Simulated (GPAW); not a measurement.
# X-ray absorption near the Ti K edge of TiSe with and without a core hole

TiSe in the orthorhombic space group Pnma; a = 6.462 Å, b = 3.494 Å and c = 6.222 Å. The nearest neighbours of the Ti atom in question are six Se at 2.52 to 2.78 Å and two Ti at 2.94 Å. GPAW gave the spectrum, with LDA and dipole transitions into the empty bands. The lines are broadened by a Gaussian of 0.94 eV full width that widens to 3.5 eV at 25 eV.

Both curves are for the same site and scaled to the same mean over the first 20 eV, so a change of the whole doesn't show. Each counts energy from its own Fermi level.

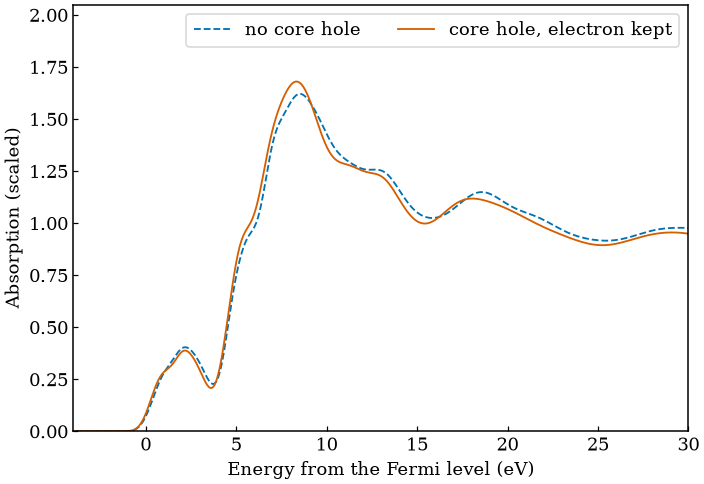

Point by point the curves differ by up to 6 % of the greatest height. A strong maximum moves from 8.5 to 8.3 eV. Quadrupole transitions into the 3d states, which add to the pre-edge, are left out. With holes 7.0 Å apart the shape may not be converged with the size of the cell.

Values given without a source come from calculations.

Run times and hardware (GPAW, LDA, TiSe, cutoff 430 eV), all on 4 MPI ranks of Arm Neoverse V2, shared host:

| run | atoms | k-mesh | spectrum's k-mesh | empty bands | core hole | wall time |
| --- | --- | --- | --- | --- | --- | --- |
| SCF | 8 | 4×7×4 | – | – | – | 50 s |
| core-level spectrum | 8 | 6×10×6 | 4×7×4 | 107 | – | 4.1 min |
| core-level spectrum | 16 | 5×5×5 | 5×5×5 | 210 | XCH | 21 min |
